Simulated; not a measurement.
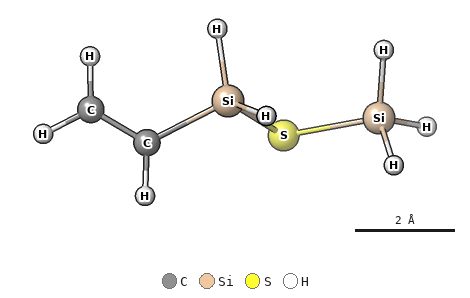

**Figure 1.** The structure as given in the input (ball-and-stick view, seen on its broad side).

**Run report: C2H8SSi2, molecular dynamics (part 1 of 3)**

The run: molecular dynamics of C2H8SSi2, SMILES C=C[SiH2]S[SiH3]. Method and program: RKS r2SCAN/6-31G*.

The geometry comes from this level: PBE0-D4/def2-TZVP.

**The input**
```yaml
crystal:
  periodic: [false, false, false]
  atoms:
    - {symbol: C, position_ang: [-0.224427, 2.628504, 1.419607]}
    - {symbol: C, position_ang: [-0.679043, 1.397938, 1.198823]}
    - {symbol: Si, position_ang: [0.314903, 0.131805, 0.283648]}
    - {symbol: S, position_ang: [-0.740012, -0.411853, -1.501557]}
    - {symbol: Si, position_ang: [0.088598, -2.368535, -1.705514]}
    - {symbol: H, position_ang: [-0.806630, 3.373093, 1.955334]}
    - {symbol: H, position_ang: [0.754311, 2.946645, 1.071174]}
    - {symbol: H, position_ang: [-1.669665, 1.131766, 1.562609]}
    - {symbol: H, position_ang: [0.511461, -1.105805, 1.088235]}
    - {symbol: H, position_ang: [1.642934, 0.711594, -0.045926]}
    - {symbol: H, position_ang: [-0.433124, -3.282743, -0.658103]}
    - {symbol: H, position_ang: [-0.309983, -2.860069, -3.047122]}
    - {symbol: H, position_ang: [1.571177, -2.327141, -1.606407]}
basis:
  gaussian: {orbitals: "6-31G*"}
hamiltonian: {xc: {name: r2SCAN}}
md: {timestep: 2 fs, n_steps: 30, ensemble: nve, temperature: 1000, initial_velocities: maxwell_boltzmann, seed: 960}
```

Hardware: 4 threads of Intel Xeon @ 2.60GHz, 23 GiB of memory available, shared host.

Command:
```bash
dft run in.yaml --threads 4 --pin off --events-out ev --progress --plain --max-ram 10444MiB
```

**Output**
```
Functional definition: r2SCAN
  name "r2SCAN"
  cite "Furness, Kaplan, Ning, Perdew & Sun, J. Phys. Chem. Lett. 11, 8208 (2020) doi:10.1021/acs.jpclett.0c02405"
  cite "Furness, Kaplan, Ning, Perdew & Sun, J. Phys. Chem. Lett. 11, 9248 (2020) doi:10.1021/acs.jpclett.0c03077"
  parent r2scan
  parameter k0 = 0.174
  parameter k1 = 0.065
  parameter a1 = 4.9479
  exchange = r2scan_x(k0 = k0, k1 = k1, a1 = a1)
  correlation = r2scan_c
1308 factors; their error is unknown
mean field evaluation 1: about -28785.9899 eV, gradient 4.2e1 eV
mean field evaluation 2: about -28783.0787 eV, gradient 5.2e1 eV
mean field evaluation 4: about -28790.5685 eV, gradient 2.7e0 eV
mean field evaluation 8: about -28790.5854 eV, gradient 5.2e-2 eV
mean field evaluation 16: about -28790.4702 eV, gradient 1.4e-4 eV
mean field -28790.47021433 eV, -1058.0302654949 hartree, gradient 1.9e-5 eV, S^2 0.000000; 0 other end points of the search recorded, 0 dependent functions left out
the calculation of the forces begins
reference -28790.47022586 eV, -1058.0302659188 hartree; 32, 32 occupied and 71, 71 virtual orbitals, 1308 factors
md step     0: t =     0.00 fs  T =  1000.0 K  F+E_penalty+E_count = -28790.47021433 eV  E_kin = 1.421860 eV  conserved = -28789.04835434 eV  (28 SCF iters)
these checks for a lower state are left out or cut short: starts, cluster_reference, orbital_swaps, neighbouring_geometries, increment
1308 factors; their error is unknown
mean field -28789.85815087 eV, -1058.0077725778 hartree, gradient 2.5e-5 eV, S^2 0.000000; 0 other end points of the search recorded, 0 dependent functions left out
the calculation of the forces begins
reference -28789.85816230 eV, -1058.0077729976 hartree; 32, 32 occupied and 71, 71 virtual orbitals, 1308 factors
md step     1: t =     2.00 fs  T =   714.4 K  F+E_penalty+E_count = -28789.85815087 eV  E_kin = 1.015712 eV  conserved = -28788.84243915 eV  (29 SCF iters)
[... from here on the SCF iterations and repeated set-up lines of each step are left out, up to the last step ...]
md step     2: t =     4.00 fs  T =   557.3 K  F+E_penalty+E_count = -28789.74351686 eV  E_kin = 0.792400 eV  conserved = -28788.95111686 eV  (29 SCF iters)
md step     3: t =     6.00 fs  T =   354.6 K  F+E_penalty+E_count = -28789.38991989 eV  E_kin = 0.504199 eV  conserved = -28788.88572069 eV  (29 SCF iters)
md step     4: t =     8.00 fs  T =   423.6 K  F+E_penalty+E_count = -28789.52256501 eV  E_kin = 0.602329 eV  conserved = -28788.92023556 eV  (30 SCF iters)
md step     5: t =    10.00 fs  T =   456.2 K  F+E_penalty+E_count = -28789.64797108 eV  E_kin = 0.648660 eV  conserved = -28788.99931105 eV  (30 SCF iters)
md step     6: t =    12.00 fs  T =   239.7 K  F+E_penalty+E_count = -28789.10466883 eV  E_kin = 0.340784 eV  conserved = -28788.76388472 eV  (31 SCF iters)
md step     7: t =    14.00 fs  T =   641.6 K  F+E_penalty+E_count = -28789.92755228 eV  E_kin = 0.912231 eV  conserved = -28789.01532156 eV  (29 SCF iters)
md step     8: t =    16.00 fs  T =   574.4 K  F+E_penalty+E_count = -28789.73460059 eV  E_kin = 0.816750 eV  conserved = -28788.91785095 eV  (30 SCF iters)
md step     9: t =    18.00 fs  T =   424.2 K  F+E_penalty+E_count = -28789.48299931 eV  E_kin = 0.603158 eV  conserved = -28788.87984166 eV  (29 SCF iters)
md step    10: t =    20.00 fs  T =   519.8 K  F+E_penalty+E_count = -28789.70368449 eV  E_kin = 0.739095 eV  conserved = -28788.96458903 eV  (30 SCF iters)
md step    11: t =    22.00 fs  T =   458.5 K  F+E_penalty+E_count = -28789.46253052 eV  E_kin = 0.651963 eV  conserved = -28788.81056730 eV  (30 SCF iters)
md step    12: t =    24.00 fs  T =   633.9 K  F+E_penalty+E_count = -28789.90007454 eV  E_kin = 0.901334 eV  conserved = -28788.99874036 eV  (29 SCF iters)
md step    13: t =    26.00 fs  T =   418.5 K  F+E_penalty+E_count = -28789.47958607 eV  E_kin = 0.595034 eV  conserved = -28788.88455185 eV  (30 SCF iters)
md step    14: t =    28.00 fs  T =   478.3 K  F+E_penalty+E_count = -28789.56635125 eV  E_kin = 0.680110 eV  conserved = -28788.88624109 eV  (29 SCF iters)
md step    15: t =    30.00 fs  T =   762.4 K  F+E_penalty+E_count = -28790.08764419 eV  E_kin = 1.083968 eV  conserved = -28789.00367585 eV  (30 SCF iters)
md step    16: t =    32.00 fs  T =   614.5 K  F+E_penalty+E_count = -28789.69867753 eV  E_kin = 0.873662 eV  conserved = -28788.82501527 eV  (29 SCF iters)
md step    17: t =    34.00 fs  T =   631.7 K  F+E_penalty+E_count = -28789.85054318 eV  E_kin = 0.898174 eV  conserved = -28788.95236921 eV  (30 SCF iters)
md step    18: t =    36.00 fs  T =   499.4 K  F+E_penalty+E_count = -28789.60420424 eV  E_kin = 0.710032 eV  conserved = -28788.89417260 eV  (31 SCF iters)
md step    19: t =    38.00 fs  T =   486.6 K  F+E_penalty+E_count = -28789.60155854 eV  E_kin = 0.691809 eV  conserved = -28788.90974973 eV  (30 SCF iters)
md step    20: t =    40.00 fs  T =   468.1 K  F+E_penalty+E_count = -28789.64026799 eV  E_kin = 0.665587 eV  conserved = -28788.97468056 eV  (29 SCF iters)
md step    21: t =    42.00 fs  T =   227.9 K  F+E_penalty+E_count = -28789.11333549 eV  E_kin = 0.324075 eV  conserved = -28788.78926086 eV  (31 SCF iters)
md step    22: t =    44.00 fs  T =   508.2 K  F+E_penalty+E_count = -28789.71126946 eV  E_kin = 0.722602 eV  conserved = -28788.98866781 eV  (30 SCF iters)
md step    23: t =    46.00 fs  T =   480.5 K  F+E_penalty+E_count = -28789.59457270 eV  E_kin = 0.683255 eV  conserved = -28788.91131748 eV  (29 SCF iters)
md step    24: t =    48.00 fs  T =   441.3 K  F+E_penalty+E_count = -28789.50791597 eV  E_kin = 0.627526 eV  conserved = -28788.88038992 eV  (29 SCF iters)
md step    25: t =    50.00 fs  T =   637.4 K  F+E_penalty+E_count = -28789.86816646 eV  E_kin = 0.906291 eV  conserved = -28788.96187573 eV  (30 SCF iters)
md step    26: t =    52.00 fs  T =   614.0 K  F+E_penalty+E_count = -28789.73180331 eV  E_kin = 0.873029 eV  conserved = -28788.85877384 eV  (30 SCF iters)
md step    27: t =    54.00 fs  T =   650.4 K  F+E_penalty+E_count = -28789.90093045 eV  E_kin = 0.924790 eV  conserved = -28788.97614084 eV  (29 SCF iters)
md step    28: t =    56.00 fs  T =   446.6 K  F+E_penalty+E_count = -28789.53506608 eV  E_kin = 0.635008 eV  conserved = -28788.90005777 eV  (31 SCF iters)
md step    29: t =    58.00 fs  T =   447.1 K  F+E_penalty+E_count = -28789.53645489 eV  E_kin = 0.635759 eV  conserved = -28788.90069582 eV  (30 SCF iters)
these checks for a lower state are left out or cut short: starts, cluster_reference, orbital_swaps, neighbouring_geometries, increment
1308 factors; their error is unknown
mean field -28789.84366202 eV, -1058.0072401225 hartree, gradient 2.6e-5 eV, S^2 0.000000; 0 other end points of the search recorded, 0 dependent functions left out
the calculation of the forces begins
reference -28789.84367353 eV, -1058.0072405454 hartree; 32, 32 occupied and 71, 71 virtual orbitals, 1308 factors
1308 factors; their error is unknown
mean field evaluation 256: about -28789.9551 eV, gradient 1.7e0 eV
mean field -28789.84366202 eV, -1058.0072401225 hartree, gradient 2.9e-5 eV, S^2 0.000000; 1 other end points of the search recorded, 0 dependent functions left out
the calculation of the forces begins
reference -28789.84367353 eV, -1058.0072405454 hartree; 32, 32 occupied and 71, 71 virtual orbitals, 1308 factors
md step    30: t =    60.00 fs  T =   603.6 K  F+E_penalty+E_count = -28789.84366202 eV  E_kin = 0.858229 eV  conserved = -28788.98543302 eV  (31 SCF iters)
```

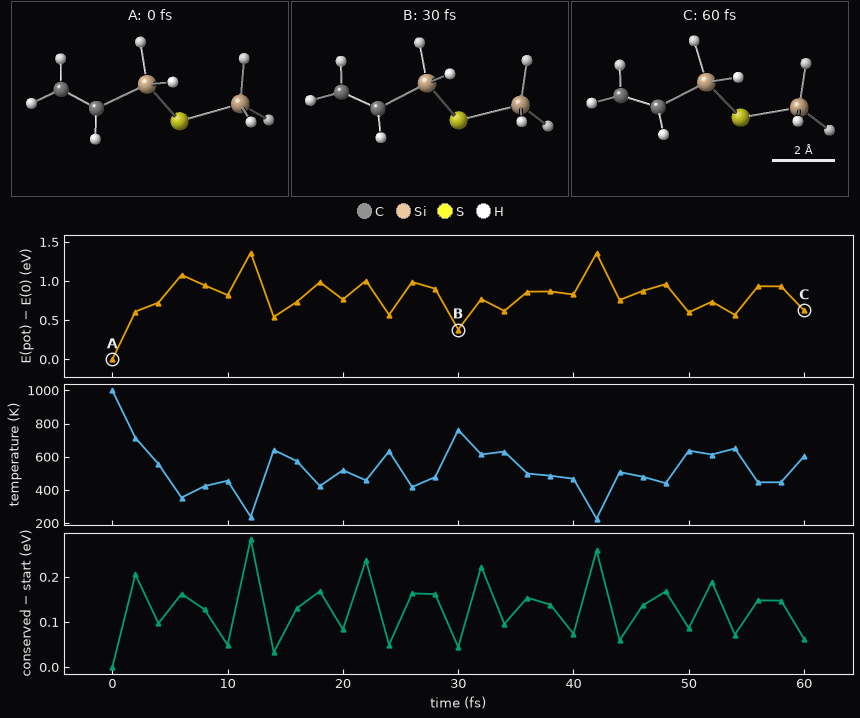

**Figure 2.** Frames of the molecular dynamics (ball-and-stick, seen at a tilt) above the curves, on which the letters mark them. The trajectory kept here has 31 frames over 60 fs. The temperature starts at 1000 K, ranges from 228 to 1000 K and averages 532 K over the second half. The potential energy ends 0.627 eV above its first value. The conserved quantity stays within 0.28 eV. After an unweighted best fit of the last frame on the first, the root-mean-square displacement is 0.24 Å, and H11 has moved furthest (0.47 Å).

```
Total energy: -28789.84367353 eV, -1058.0072405454 hartree
Atom 0 at    -0.432008     2.604069     1.427969 Å, force     2.558811    -0.286329     0.733364 eV/Å
Atom 1 at    -0.626205     1.272336     1.357676 Å, force    -0.054802     0.184600    -1.343157 eV/Å
Atom 2 at     0.379587     0.196787     0.209701 Å, force    -0.216147    -0.064205     0.179466 eV/Å
Atom 3 at    -0.625494    -0.390814    -1.597666 Å, force    -0.663088     1.468301    -0.215847 eV/Å
Atom 4 at    -0.029232    -2.387173    -1.613931 Å, force    -0.679215    -1.055333     0.077785 eV/Å
Atom 5 at    -0.796289     3.235517     2.245221 Å, force    -0.694057     0.039078    -0.521323 eV/Å
Atom 6 at     0.539472     2.983846     0.976858 Å, force    -1.325290    -0.117261     0.234755 eV/Å
Atom 7 at    -1.477830     0.773207     1.763792 Å, force    -0.778592    -0.067120     0.888480 eV/Å
Atom 8 at     0.695599    -1.131474     0.762807 Å, force     0.080303    -0.181247     0.523851 eV/Å
Atom 9 at     1.652466     0.892423     0.067581 Å, force     0.538031     0.321447    -0.462960 eV/Å
Atom 10 at    -0.454013    -3.000193    -0.246889 Å, force     0.343075     0.020091    -1.165560 eV/Å
Atom 11 at    -0.634781    -3.003253    -2.895570 Å, force     0.254137     0.188179     0.971817 eV/Å
Atom 12 at     1.418165    -2.335324    -1.781029 Å, force     0.636834    -0.450200     0.099330 eV/Å
Dipole moment:     0.090987    -0.013609     0.349665 e Å
```

**Trajectory as extended XYZ (Å, eV, eV/Å), 31 frames, from step=0 to step=30**
```
13
Properties=species:S:1:pos:R:3:forces:R:3 step=0 time_fs=0.0 energy=-28790.47021 temperature=1000.0
C    -0.2244    2.6285    1.4196    0.1732   0.4619   0.0851
C    -0.6790    1.3979    1.1988   -0.1271  -0.4901  -0.0807
Si    0.3149    0.1318    0.2836    0.0133   0.0556   0.0727
S    -0.7400   -0.4119   -1.5016   -0.1171   0.0537  -0.1232
Si    0.0886   -2.3685   -1.7055   -0.0179  -0.0861  -0.1080
H    -0.8066    3.3731    1.9553   -0.0692   0.1240   0.0752
H     0.7543    2.9466    1.0712    0.1250   0.0710  -0.0330
H    -1.6697    1.1318    1.5626   -0.1475  -0.0339   0.0522
H     0.5115   -1.1058    1.0882    0.0284  -0.0528   0.0391
H     1.6429    0.7116   -0.0459    0.0722   0.0088   0.0041
H    -0.4331   -3.2827   -0.6581    0.0046  -0.0533   0.0407
H    -0.3100   -2.8601   -3.0471    0.0024  -0.0368  -0.0289
H     1.5712   -2.3271   -1.6064    0.0597  -0.0219   0.0047
13
Properties=species:S:1:pos:R:3:forces:R:3 step=1 time_fs=2.0 energy=-28789.85815 temperature=714.4
C    -0.2156    2.6191    1.4263    1.9345  -3.2113  -2.1794
C    -0.6925    1.3824    1.2087    2.3275   0.4859  -0.6514
Si    0.3203    0.1477    0.2735   -0.4562  -1.8666   1.2847
S    -0.7389   -0.4056   -1.5023   -0.0858   0.0027  -0.3060
Si    0.0879   -2.3690   -1.7019   -1.1608  -1.4327   0.0327
H    -0.8173    3.2881    1.8135   -3.1101   3.6868   2.5186
H     0.7137    3.0173    1.0695    0.7294  -0.1727  -0.2705
H    -1.6306    1.1548    1.6001   -1.8151  -0.5130   0.5538
H     0.4407   -1.2390    1.0920    0.0502   1.4345  -0.7485
H     1.6578    0.6910    0.0275    0.3859   0.1623  -0.1494
H    -0.4227   -3.3827   -0.6085    0.3591   0.9342  -0.8416
H    -0.3357   -2.9403   -3.0711    0.2733   0.4528   0.7792
H     1.5427   -2.3313   -1.5940    0.5682   0.0370  -0.0222
13
Properties=species:S:1:pos:R:3:forces:R:3 step=2 time_fs=4.0 energy=-28789.74352 temperature=557.3
C    -0.2005    2.5993    1.4259   -1.8643   1.2420  -0.2870
C    -0.6985    1.3684    1.2164    1.3490   0.2709  -0.0251
Si    0.3251    0.1611    0.2650   -0.6279  -2.7315   1.6797
S    -0.7380   -0.3994   -1.5033   -0.0547  -0.0259  -0.4550
Si    0.0857   -2.3715   -1.6983   -1.3706  -1.9939   0.1215
H    -0.9471    3.3443    1.7681    0.6460  -0.1813   0.5002
H     0.7010    3.0814    1.0575    0.3805  -0.6055  -0.1065
H    -1.6610    1.1582    1.6588   -0.3891  -0.2470  -0.1839
H     0.3720   -1.3173    1.0672    0.2199   1.9597  -0.8892
H     1.6874    0.6767    0.0952    0.3088   0.1657  -0.2144
H    -0.3986   -3.4469   -0.5911    0.3904   1.3429  -1.0718
H    -0.3510   -3.0032   -3.0653    0.3717   0.7267   0.9982
H     1.5361   -2.3341   -1.5824    0.6404   0.0772  -0.0670
13
Properties=species:S:1:pos:R:3:forces:R:3 step=3 time_fs=6.0 energy=-28789.38992 temperature=354.6
C    -0.1914    2.5836    1.4246   -3.2410   3.3054   0.0003
C    -0.7002    1.3554    1.2241    0.0233   0.1603   0.7177
Si    0.3291    0.1707    0.2589   -0.4044  -2.8828   1.6683
S    -0.7371   -0.3933   -1.5049   -0.0351  -0.0529  -0.5971
Si    0.0815   -2.3767   -1.6945   -0.6831  -1.7682   0.2870
H    -1.0521    3.3936    1.7418    2.4413  -1.7167  -0.0448
H     0.7029    3.1223    1.0414   -0.2612  -1.0828   0.1859
H    -1.7064    1.1522    1.7105    1.1735   0.0084  -0.9892
H     0.3116   -1.3205    1.0083    0.4003   1.9058  -0.6946
H     1.7289    0.6687    0.1547   -0.1177   0.0508  -0.2465
H    -0.3595   -3.4596   -0.6147    0.2131   1.2567  -0.7957
H    -0.3520   -3.0383   -3.0213    0.2882   0.7219   0.6507
H     1.5539   -2.3339   -1.5734    0.2028   0.0941  -0.1421
13
Properties=species:S:1:pos:R:3:forces:R:3 step=4 time_fs=8.0 energy=-28789.52256 temperature=423.6
C    -0.1927    2.5784    1.4234   -3.4389   3.0192  -0.1362
C    -0.7018    1.3428    1.2341    0.2249   0.4871   0.6874
Si    0.3325    0.1763    0.2551   -0.1398  -2.2683   1.3776
S    -0.7362   -0.3871   -1.5073   -0.0292  -0.0958  -0.7444
Si    0.0764   -2.3843   -1.6902    0.4669  -0.5859   0.3920
H    -1.0637    3.3771    1.7139    2.4268  -1.5745   0.1022
H     0.6948    3.1218    1.0324   -0.2273  -1.1001   0.1867
H    -1.7068    1.1464    1.7243    1.1603  -0.0208  -1.0069
H     0.2665   -1.2508    0.9228    0.5432   1.1461  -0.1711
H     1.7659    0.6626    0.2047   -0.5235  -0.0486  -0.2991
H    -0.3122   -3.4243   -0.6688   -0.1650   0.5613   0.0711
H    -0.3420   -3.0458   -2.9524    0.0187   0.3910  -0.2479
H     1.5795   -2.3301   -1.5699   -0.3171   0.0892  -0.2116
13
Properties=species:S:1:pos:R:3:forces:R:3 step=5 time_fs=10.0 energy=-28789.64797 temperature=456.2
C    -0.2051    2.5830    1.4217   -2.1221   0.3536  -0.6188
C    -0.7027    1.3318    1.2462    1.8844   1.1044  -0.1402
Si    0.3357    0.1788    0.2532   -0.0084  -0.3533   0.5938
S    -0.7354   -0.3811   -1.5105   -0.0272  -0.1552  -0.8699
Si    0.0720   -2.3928   -1.6855    1.5606   1.3684   0.0911
H    -0.9823    3.3003    1.6898    0.3588   0.3733   0.8763
H     0.6780    3.0791    1.0305    0.4482  -0.6524  -0.1042
H    -1.6627    1.1399    1.6995   -0.4171  -0.3065  -0.2298
H     0.2423   -1.1372    0.8307    0.5487  -0.9026   0.8603
H     1.7828    0.6547    0.2434   -0.6443  -0.0559  -0.3668
H    -0.2713   -3.3674   -0.7201   -0.6845  -0.7218   1.4701
H    -0.3313   -3.0383   -2.8929   -0.3283  -0.1186  -1.3236
H     1.5930   -2.3229   -1.5744   -0.5686   0.0667  -0.2383
13
Properties=species:S:1:pos:R:3:forces:R:3 step=6 time_fs=12.0 energy=-28789.10467 temperature=239.7
C    -0.2243    2.5887    1.4180    1.8357  -4.1562  -2.0886
C    -0.6975    1.3243    1.2580    2.9588   1.5268  -0.8389
Si    0.3388    0.1808    0.2521   -0.0618   1.8420  -0.3357
S    -0.7346   -0.3753   -1.5148   -0.0019  -0.2134  -0.9094
Si    0.0697   -2.3994   -1.6806    1.6761   2.1336  -0.3349
H    -0.8872    3.2379    1.6993   -3.6897   4.3039   2.4991
H     0.6784    3.0115    1.0247    0.7727  -0.2348  -0.2461
H    -1.6347    1.1217    1.6659   -1.7687  -0.5658   0.4566
H     0.2390   -1.0582    0.7716    0.4109  -3.2379   1.8926
H     1.7750    0.6446    0.2679   -0.4081   0.0408  -0.4257
H    -0.2565   -3.3382   -0.7152   -0.8588  -1.2336   1.9900
H    -0.3332   -3.0353   -2.8841   -0.4009  -0.2404  -1.4472
H     1.5847   -2.3131   -1.5881   -0.4643   0.0351  -0.2119
13
Properties=species:S:1:pos:R:3:forces:R:3 step=7 time_fs=14.0 energy=-28789.92755 temperature=641.6
C    -0.2375    2.5810    1.4076   -1.1816   0.4918   0.0209
C    -0.6828    1.3217    1.2670    0.4142   0.6031  -0.2543
Si    0.3419    0.1854    0.2505   -0.5440   0.2811   0.0962
S    -0.7338   -0.3698   -1.5202    0.0730  -0.2575  -0.8112
Si    0.0697   -2.4030   -1.6762    0.5243   0.7709  -0.1462
H    -0.9334    3.3402    1.8045    0.6054  -0.0861   0.1914
H     0.7083    2.9348    1.0095    0.1616   0.0107   0.0312
H    -1.6743    1.0817    1.6499   -0.0129  -0.1556  -0.1124
H     0.2515   -1.1031    0.7850    0.4628  -1.8404   1.3050
H     1.7517    0.6361    0.2762    0.0950   0.2050  -0.4588
H    -0.2747   -3.3562   -0.6341   -0.4229  -0.1690   0.6937
H    -0.3504   -3.0415   -2.9308   -0.1219   0.1437  -0.4104
H     1.5586   -2.3020   -1.6099   -0.0530   0.0023  -0.1451
13
Properties=species:S:1:pos:R:3:forces:R:3 step=8 time_fs=16.0 energy=-28789.73460 temperature=574.4
C    -0.2546    2.5750    1.3972   -0.9956   2.9817   1.1633
C    -0.6668    1.3211    1.2752   -1.9079  -0.5487   0.1173
Si    0.3443    0.1903    0.2490   -0.9483  -2.2562   0.9013
S    -0.7329   -0.3645   -1.5265    0.1789  -0.3081  -0.5971
Si    0.0704   -2.4056   -1.6720   -0.7604  -0.4845   0.1016
H    -0.9564    3.4392    1.9170    2.0724  -2.1345  -1.2977
H     0.7444    2.8586    0.9954   -0.7364   0.2481   0.4282
H    -1.7145    1.0359    1.6295    1.4247   0.2743  -0.4310
H     0.2817   -1.2185    0.8483    0.4830   0.6445   0.1948
H     1.7319    0.6355    0.2669    0.5279   0.3296  -0.4646
H    -0.3090   -3.3807   -0.5264    0.0488   0.8035  -0.6742
H    -0.3723   -3.0422   -2.9931    0.1589   0.4809   0.6237
H     1.5305   -2.2908   -1.6372    0.4541  -0.0307  -0.0657
```

Cost: the run behind this (13 atoms in its input) needed 58 s of wall time on 4 threads of Intel Xeon at 2.6 GHz. The machine was shared, and the program was a development build.
